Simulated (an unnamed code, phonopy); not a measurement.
# AlFe (Pm-3m): a volume series of phonon spectra, part 3 of 4

Which modes of AlFe drive its thermal expansion?

unnamed code; DFT PBEsol, scalar-relativistic, plane waves, PAW.

So far, highest frequency (cm⁻¹): step 6 (lattice dynamics at this volume, V/V0 1) 399.

### Step 10. Lattice dynamics at this volume, V/V0 0.985

Phonons at this volume give one point of F(V, T); meshes stay fixed along the series.

input.yaml reads:

```yaml
crystal:
  lattice:
    - [2.8312589822, 0.0, 0.0]
    - [0.0, 2.8312589822, 0.0]
    - [0.0, 0.0, 2.8312589822]
  atoms:
    - { symbol: Al, position: [0.0, 0.0, 0.0] }
    - { symbol: Fe, position: [0.5, 0.5, 0.5], spin: 0.76 }
kpoints:
  mp_grid: { grid: [16, 16, 16] }
hamiltonian:
  xc: pbesol
scf:
  occupations: { method: gaussian, width: 0.15 }
output:
  eigenvalues: true
  populations: true
magnetization:
  spin_polarized: true
phonons:
  method: dfpt
  qmesh: [4, 4, 4]
  temperatures: { t_max: 1000, t_step: 50 }
  qpath:
    path:
      - [[0.0, 0.0, 0.0], [0.0, 0.5, 0.0], [0.5, 0.5, 0.0], [0.0, 0.0, 0.0], [0.5, 0.5, 0.5], [0.0, 0.5, 0.0]]
      - [[0.5, 0.5, 0.5], [0.5, 0.5, 0.0]]
    npoints: 10
```

Run with:

```sh
$ dft run input.yaml --threads 4 --pin off --max-ram 8192MiB --backend cpu --events-out ev --progress --plain --runs-dir out
```

Numbers of over 12 decimals in the logs are rounded to 6 here.

The log of the run:

```text
[...]
Crystal: 2 atoms, lattice volume = 22.695 Å³
Basis set: ecut = 420 eV, 461 PW (Γ), exchange–correlation on 40×40×40 points (8 copies of the dense FFT grid, shifted against one another)
Bands: 14, of which v1, the nominal top of the filled ones, is band 10 counted from 1 (9 counted from 0)
Symmetry: 48 space group operations
[...]
k-points: 165 of 4096
[...]
ASR residual per site (eV/Å²): 6.30e-5 3.22e-5
  Γ frequencies (cm⁻¹): 0.00 0.00 0.00 367.52 367.52 367.52
--- Phonons (arbitrary-q DFPT): 10 irreducible q on the 4×4×4 mesh ---
[...]
interpolated dispersion: 62 rows × 6 modes
[...]
--- Löwdin populations: 2 sites ---
  site symbol       q [e]    m [muB]
     0     Al      3.1170    -0.0528
     1     Fe     15.7242     0.7248
  spilling = 0.008358 (of n_electrons = 19.000000)
[key lines of the parts left out:]
SCF converged after 4 iterations
Magnetization: 0.6739 μB (9.8369 up, 9.1631 down)
Free energy (F): -4974.101871 eV
Fermi energy:    14.696627 eV
```

Run time: 6.1 min. Hardware: 4 threads of Intel Xeon 6975P-C (Granite Rapids), shared host; peak memory 3.8 GiB; 22 min of CPU time.

No LO-TO term. The phonon branches at the labelled points (cm⁻¹):

| point | branch 1 | branch 2 | branch 3 | branch 4 | branch 5 | branch 6 |
| --- | --- | --- | --- | --- | --- | --- |
| Γ | 0 | 0 | 0 | 368 | 368 | 368 |
| X | 233 | 235 | 235 | 298 | 298 | 307 |
| M | 119 | 119 | 277 | 305 | 410 | 410 |
| Γ | 0 | 0 | 0 | 368 | 368 | 368 |
| R | 240 | 240 | 240 | 369 | 369 | 369 |
| X | 233 | 235 | 235 | 298 | 298 | 307 |
| jump to R | 240 | 240 | 240 | 369 | 369 | 369 |
| M | 119 | 119 | 277 | 305 | 410 | 410 |

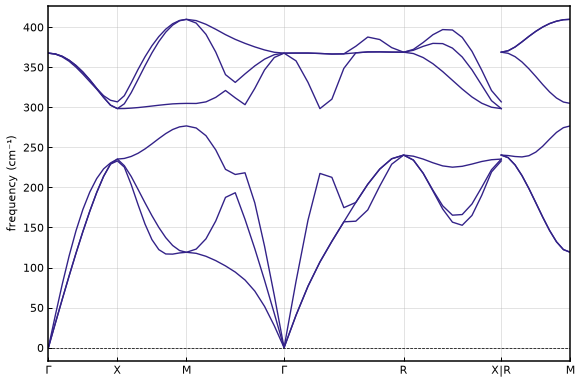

Phonon branches along the path.

No mode is imaginary beyond numerical noise at the solved wavevectors. The highest zone-centre mode (no LO–TO term) moved by +2.5 % for a volume change of -1.5 %.

### Step 11. A cell at another volume, V/V0 1.03

Symmetry fixes every atom, so a single point at the scaled cell gives the energy and pressure of this member.

The cell differs from the one that the last finished run ended in (a 2.831 → 2.874 Å, b 2.831 → 2.874 Å, c 2.831 → 2.874 Å).

input.yaml, the sections that differ from step 10:

```yaml
crystal:
  lattice:
    - [2.8737341916, 0.0, 0.0]
    - [0.0, 2.8737341916, 0.0]
    - [0.0, 0.0, 2.8737341916]
  atoms:
    - { symbol: Al, position: [0.0, 0.0, 0.0] }
    - { symbol: Fe, position: [0.5, 0.5, 0.5], spin: 0.78 }
output:
  forces: true
  stress: true
  eigenvalues: true
  populations: true
# kpoints, hamiltonian, scf, magnetization: as in step 10
# phonons: removed
```

The log of the run:

```text
[...]
Crystal: 2 atoms, lattice volume = 23.732 Å³
Basis set: ecut = 420 eV, 461 PW (Γ), exchange–correlation on 40×40×40 points (8 copies of the dense FFT grid, shifted against one another)
Bands: 14, of which v1, the nominal top of the filled ones, is band 10 counted from 1 (9 counted from 0)
Symmetry: 48 space group operations
[...]
k-point 2 ↑: bands = [... 6 lower, 11.4777, 13.4439, 13.4439, 13.6294, 18.3512, 20.6808, 20.6808, 23.1735]
  k-point 164 ↓: bands = [... 6 lower, 10.7292, 15.0065, 15.0065, 16.9387, 16.9387, 16.9387, 18.1513, 20.3371]
--- Löwdin populations: 2 sites ---
  site symbol       q [e]    m [muB]
     0     Al      3.1419    -0.0608
     1     Fe     15.6995     0.7589
  spilling = 0.008349 (of n_electrons = 19.000000)
[key lines of the parts left out:]
SCF converged after 9 iterations
Magnetization: 0.6993 μB (9.8497 up, 9.1503 down)
Free energy (F): -4974.093368 eV
Fermi energy:    13.973139 eV
P = ⅓ Tr σ = -5.2595 GPa (-52.595 kbar)
```

Run time: 1.9 s. Hardware: 4 threads; peak memory 0.47 GiB.

The cell carries a net spin moment of 0.70 μB and an absolute one of 0.79 μB.

### Step 12. Phonons, V/V0 1.03

Phonons at this volume give one point of F(V, T); meshes stay fixed along the series.

input.yaml, the sections that differ from step 11:

```yaml
crystal:
  lattice:
    - [2.8737341916, 0.0, 0.0]
    - [0.0, 2.8737341916, 0.0]
    - [0.0, 0.0, 2.8737341916]
  atoms:
    - { symbol: Al, position: [0.0, 0.0, 0.0] }
    - { symbol: Fe, position: [0.5, 0.5, 0.5], spin: 0.8 }
output:
  eigenvalues: true
  populations: true
phonons:
  method: dfpt
  qmesh: [4, 4, 4]
  temperatures: { t_max: 1000, t_step: 50 }
  qpath:
    path:
      - [[0.0, 0.0, 0.0], [0.0, 0.5, 0.0], [0.5, 0.5, 0.0], [0.0, 0.0, 0.0], [0.5, 0.5, 0.5], [0.0, 0.5, 0.0]]
      - [[0.5, 0.5, 0.5], [0.5, 0.5, 0.0]]
    npoints: 10
# kpoints, hamiltonian, scf, magnetization: as in step 11
```

The log of the run:

```text
[...]
Crystal: 2 atoms, lattice volume = 23.732 Å³
Basis set: ecut = 420 eV, 461 PW (Γ), exchange–correlation on 40×40×40 points (8 copies of the dense FFT grid, shifted against one another)
Bands: 14, of which v1, the nominal top of the filled ones, is band 10 counted from 1 (9 counted from 0)
Symmetry: 48 space group operations
[...]
k-points: 165 of 4096
[...]
ASR residual per site (eV/Å²): 4.37e-5 7.77e-5
  Γ frequencies (cm⁻¹): 0.00 0.00 0.00 340.95 340.95 340.95
--- Phonons (arbitrary-q DFPT): 10 irreducible q on the 4×4×4 mesh ---
[...]
interpolated dispersion: 62 rows × 6 modes
[...]
--- Löwdin populations: 2 sites ---
  site symbol       q [e]    m [muB]
     0     Al      3.1418    -0.0608
     1     Fe     15.6996     0.7589
  spilling = 0.008349 (of n_electrons = 19.000000)
[key lines of the parts left out:]
SCF converged after 7 iterations
Magnetization: 0.6993 μB (9.8497 up, 9.1503 down)
Free energy (F): -4974.093368 eV
Fermi energy:    13.973002 eV
```

Run time: 6.3 min. Hardware: 4 threads; peak memory 3.9 GiB; 23 min of CPU time.

No LO-TO term. The phonon branches at the labelled points (cm⁻¹):

| point | branch 1 | branch 2 | branch 3 | branch 4 | branch 5 | branch 6 |
| --- | --- | --- | --- | --- | --- | --- |
| Γ | 0 | 0 | 0 | 341 | 341 | 341 |
| X | 212 | 220 | 220 | 268 | 277 | 277 |
| M | 110 | 110 | 262 | 284 | 377 | 377 |
| Γ | 0 | 0 | 0 | 341 | 341 | 341 |
| R | 219 | 219 | 219 | 343 | 343 | 343 |
| X | 212 | 220 | 220 | 268 | 277 | 277 |
| jump to R | 219 | 219 | 219 | 343 | 343 | 343 |
| M | 110 | 110 | 262 | 284 | 377 | 377 |

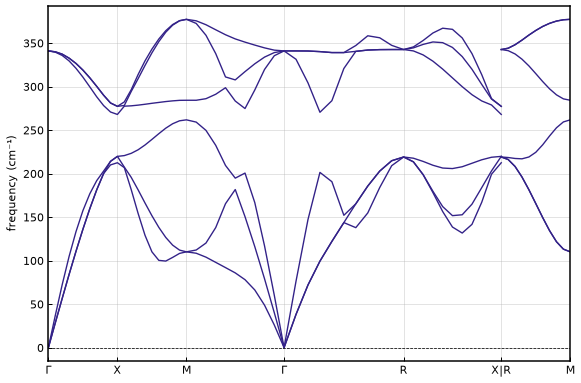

Phonon branches along the path.

No mode is imaginary beyond numerical noise at the solved wavevectors. The highest zone-centre mode (no LO–TO term) moved by -4.9 % for a volume change of +3.0 %.

### Step 13. A cell at another volume, V/V0 0.97

Symmetry fixes every atom, so a single point at the scaled cell gives the energy and pressure of this member.

The cell differs from the one that the last finished run ended in (a 2.874 → 2.817 Å, b 2.874 → 2.817 Å, c 2.874 → 2.817 Å).

input.yaml, the sections that differ from step 12:

```yaml
crystal:
  lattice:
    - [2.816813532, 0.0, 0.0]
    - [0.0, 2.816813532, 0.0]
    - [0.0, 0.0, 2.816813532]
  atoms:
    - { symbol: Al, position: [0.0, 0.0, 0.0] }
    - { symbol: Fe, position: [0.5, 0.5, 0.5], spin: 0.78 }
output:
  forces: true
  stress: true
  eigenvalues: true
  populations: true
# kpoints, hamiltonian, scf, magnetization: as in step 12
# phonons: removed
```

The log of the run:

```text
[...]
Crystal: 2 atoms, lattice volume = 22.350 Å³
Basis set: ecut = 420 eV, 461 PW (Γ), exchange–correlation on 40×40×40 points (8 copies of the dense FFT grid, shifted against one another)
Bands: 14, of which v1, the nominal top of the filled ones, is band 10 counted from 1 (9 counted from 0)
Symmetry: 48 space group operations
[...]
k-point 2 ↑: bands = [... 6 lower, 12.2953, 14.4761, 14.4761, 14.6784, 19.6591, 22.0726, 22.0726, 24.4750]
  k-point 164 ↓: bands = [... 6 lower, 11.5030, 16.0814, 16.0814, 18.0361, 18.0361, 18.0361, 19.7588, 21.7563]
--- Löwdin populations: 2 sites ---
  site symbol       q [e]    m [muB]
     0     Al      3.1082    -0.0503
     1     Fe     15.7328     0.7137
  spilling = 0.008365 (of n_electrons = 19.000000)
[key lines of the parts left out:]
SCF converged after 11 iterations
Magnetization: 0.6655 μB (9.8328 up, 9.1672 down)
Free energy (F): -4974.092097 eV
Fermi energy:    14.952269 eV
P = ⅓ Tr σ = 6.1553 GPa (61.553 kbar)
```

Wall time 2.1 s (4 threads); peak memory 0.46 GiB; 6.4 s of CPU time.

The cell carries a net spin moment of 0.67 μB and an absolute one of 0.74 μB.

### Step 14. Phonons, V/V0 0.97

Phonons at this volume give one point of F(V, T); meshes stay fixed along the series.

input.yaml, the sections that differ from step 13:

```yaml
crystal:
  lattice:
    - [2.816813532, 0.0, 0.0]
    - [0.0, 2.816813532, 0.0]
    - [0.0, 0.0, 2.816813532]
  atoms:
    - { symbol: Al, position: [0.0, 0.0, 0.0] }
    - { symbol: Fe, position: [0.5, 0.5, 0.5], spin: 0.75 }
output:
  eigenvalues: true
  populations: true
phonons:
  method: dfpt
  qmesh: [4, 4, 4]
  temperatures: { t_max: 1000, t_step: 50 }
  qpath:
    path:
      - [[0.0, 0.0, 0.0], [0.0, 0.5, 0.0], [0.5, 0.5, 0.0], [0.0, 0.0, 0.0], [0.5, 0.5, 0.5], [0.0, 0.5, 0.0]]
      - [[0.5, 0.5, 0.5], [0.5, 0.5, 0.0]]
    npoints: 10
# kpoints, hamiltonian, scf, magnetization: as in step 13
```

The log of the run:

```text
[...]
Crystal: 2 atoms, lattice volume = 22.350 Å³
Basis set: ecut = 420 eV, 461 PW (Γ), exchange–correlation on 40×40×40 points (8 copies of the dense FFT grid, shifted against one another)
Bands: 14, of which v1, the nominal top of the filled ones, is band 10 counted from 1 (9 counted from 0)
Symmetry: 48 space group operations
[...]
k-points: 165 of 4096
[...]
ASR residual per site (eV/Å²): 6.60e-5 7.53e-5
  Γ frequencies (cm⁻¹): 0.00 0.00 0.00 376.78 376.78 376.78
--- Phonons (arbitrary-q DFPT): 10 irreducible q on the 4×4×4 mesh ---
[...]
interpolated dispersion: 62 rows × 6 modes
[...]
--- Löwdin populations: 2 sites ---
  site symbol       q [e]    m [muB]
     0     Al      3.1082    -0.0503
     1     Fe     15.7328     0.7137
  spilling = 0.008365 (of n_electrons = 19.000000)
[key lines of the parts left out:]
SCF converged after 5 iterations
Magnetization: 0.6655 μB (9.8328 up, 9.1672 down)
Free energy (F): -4974.092097 eV
Fermi energy:    14.952272 eV
```

The job ended after 5.9 min (4 threads; peak memory 3.8 GiB).

No mode is imaginary beyond numerical noise at the solved wavevectors. The highest zone-centre mode (no LO–TO term) moved by +5.1 % for a volume change of -3.0 %.

### Step 15. Single point at a scaled cell, V/V0 1.05

Symmetry fixes every atom, so a single point at the scaled cell gives the energy and pressure of this member.

The cell differs from the one that the last finished run ended in (a 2.817 → 2.892 Å, b 2.817 → 2.892 Å, c 2.817 → 2.892 Å).

input.yaml, the sections that differ from step 14:

```yaml
crystal:
  lattice:
    - [2.8922153053, 0.0, 0.0]
    - [0.0, 2.8922153053, 0.0]
    - [0.0, 0.0, 2.8922153053]
  atoms:
    - { symbol: Al, position: [0.0, 0.0, 0.0] }
    - { symbol: Fe, position: [0.5, 0.5, 0.5], spin: 0.78 }
output:
  forces: true
  stress: true
  eigenvalues: true
  populations: true
# kpoints, hamiltonian, scf, magnetization: as in step 14
# phonons: removed
```

The log of the run:

```text
[...]
Crystal: 2 atoms, lattice volume = 24.193 Å³
Basis set: ecut = 420 eV, 461 PW (Γ), exchange–correlation on 40×40×40 points (8 copies of the dense FFT grid, shifted against one another)
Bands: 14, of which v1, the nominal top of the filled ones, is band 10 counted from 1 (9 counted from 0)
Symmetry: 48 space group operations
[...]
k-point 2 ↑: bands = [... 6 lower, 11.2222, 13.1234, 13.1234, 13.3036, 17.9474, 20.2512, 20.2512, 22.7698]
  k-point 164 ↓: bands = [... 6 lower, 10.4900, 14.6758, 14.6758, 16.6005, 16.6005, 16.6005, 17.6541, 19.8993]
--- Löwdin populations: 2 sites ---
  site symbol       q [e]    m [muB]
     0     Al      3.1522    -0.0647
     1     Fe     15.6891     0.7754
  spilling = 0.008349 (of n_electrons = 19.000000)
[key lines of the parts left out:]
SCF converged after 10 iterations
Magnetization: 0.7117 μB (9.8558 up, 9.1442 down)
Free energy (F): -4974.073755 eV
Fermi energy:    13.670911 eV
P = ⅓ Tr σ = -8.3275 GPa (-83.275 kbar)
```

Elapsed: 1.9 s, on 4 threads; peak memory 0.47 GiB; 6.2 s of CPU time.

The cell carries a net spin moment of 0.71 μB and an absolute one of 0.81 μB.

### Step 16. Phonons, V/V0 1.05

The same q-mesh and k-mesh are kept at every volume, so that much of their error can cancel in the differences.

input.yaml, the sections that differ from step 15:

```yaml
crystal:
  lattice:
    - [2.8922153053, 0.0, 0.0]
    - [0.0, 2.8922153053, 0.0]
    - [0.0, 0.0, 2.8922153053]
  atoms:
    - { symbol: Al, position: [0.0, 0.0, 0.0] }
    - { symbol: Fe, position: [0.5, 0.5, 0.5], spin: 0.82 }
output:
  eigenvalues: true
  populations: true
phonons:
  method: dfpt
  qmesh: [4, 4, 4]
  temperatures: { t_max: 1000, t_step: 50 }
  qpath:
    path:
      - [[0.0, 0.0, 0.0], [0.0, 0.5, 0.0], [0.5, 0.5, 0.0], [0.0, 0.0, 0.0], [0.5, 0.5, 0.5], [0.0, 0.5, 0.0]]
      - [[0.5, 0.5, 0.5], [0.5, 0.5, 0.0]]
    npoints: 10
# kpoints, hamiltonian, scf, magnetization: as in step 15
```

The log of the run:

```text
[...]
Crystal: 2 atoms, lattice volume = 24.193 Å³
Basis set: ecut = 420 eV, 461 PW (Γ), exchange–correlation on 40×40×40 points (8 copies of the dense FFT grid, shifted against one another)
Bands: 14, of which v1, the nominal top of the filled ones, is band 10 counted from 1 (9 counted from 0)
Symmetry: 48 space group operations
[...]
k-points: 165 of 4096
[...]
ASR residual per site (eV/Å²): 2.53e-5 1.62e-5
  Γ frequencies (cm⁻¹): 0.00 0.00 0.00 329.67 329.67 329.67
--- Phonons (arbitrary-q DFPT): 10 irreducible q on the 4×4×4 mesh ---
[...]
interpolated dispersion: 62 rows × 6 modes
[...]
--- Löwdin populations: 2 sites ---
  site symbol       q [e]    m [muB]
     0     Al      3.1522    -0.0647
     1     Fe     15.6891     0.7754
  spilling = 0.008349 (of n_electrons = 19.000000)
[key lines of the parts left out:]
SCF converged after 5 iterations
Magnetization: 0.7117 μB (9.8558 up, 9.1442 down)
Free energy (F): -4974.073755 eV
Fermi energy:    13.670918 eV
```

Elapsed: 5.9 min, on 4 threads; peak memory 3.9 GiB; 21 min of CPU time.

No LO-TO term. Phonon branches along the path, in cm⁻¹:

| point | branch 1 | branch 2 | branch 3 | branch 4 | branch 5 | branch 6 |
| --- | --- | --- | --- | --- | --- | --- |
| Γ | 0 | 0 | 0 | 330 | 330 | 330 |
| X | 204 | 213 | 213 | 250 | 268 | 268 |
| M | 106 | 106 | 256 | 276 | 364 | 364 |
| Γ | 0 | 0 | 0 | 330 | 330 | 330 |
| R | 210 | 210 | 210 | 332 | 332 | 332 |
| X | 204 | 213 | 213 | 250 | 268 | 268 |
| jump to R | 210 | 210 | 210 | 332 | 332 | 332 |
| M | 106 | 106 | 256 | 276 | 364 | 364 |

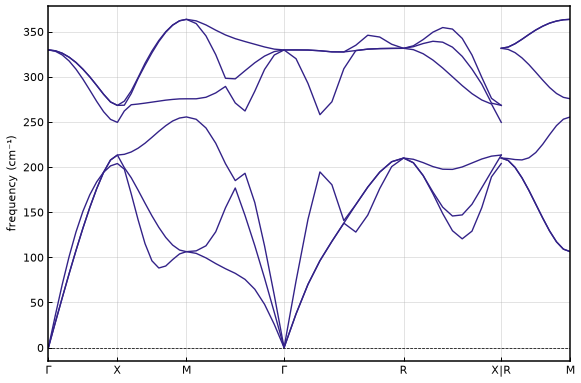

Phonon branches along the path.

No mode is imaginary beyond numerical noise at the solved wavevectors. The highest zone-centre mode (no LO–TO term) moved by -8.0 % for a volume change of +5.0 %.

### Step 17. How the modes move with volume

This step: DFT PBEsol, scalar-relativistic, plane waves, PAW (phonopy 4.10.0).

This step gave:

* share of modes with a negative Grüneisen parameter: 0

Mean Grüneisen, by row:

| T (K) | heat-capacity-weighted mean | root mean square |
| --- | --- | --- |
| 50 | 2.071 | 2.132 |
| 100 | 1.991 | 2.04 |
| 200 | 1.926 | 1.966 |
| 300 | 1.912 | 1.949 |
| 500 | 1.904 | 1.939 |
| 800 | 1.901 | 1.936 |

(Continued in part 4 of 4.)

[Logs are printed without paths, hosts, clocks, repeated set-up lines and the standing remarks that a program may print on its own settings, such as how far it seeks lower states.]

[Hosts, paths, dates, database ids (printed as entryN), source tags and the programs' standing remarks are cut or masked in the printed files.]

[A step with changed settings may run another functional than the one named; its input shows which.]

[Pressures of single members of a volume series are the stress at the run's cutoff; with an incomplete basis they can lie off −dE/dV of the same runs, and they are not shown converged.]
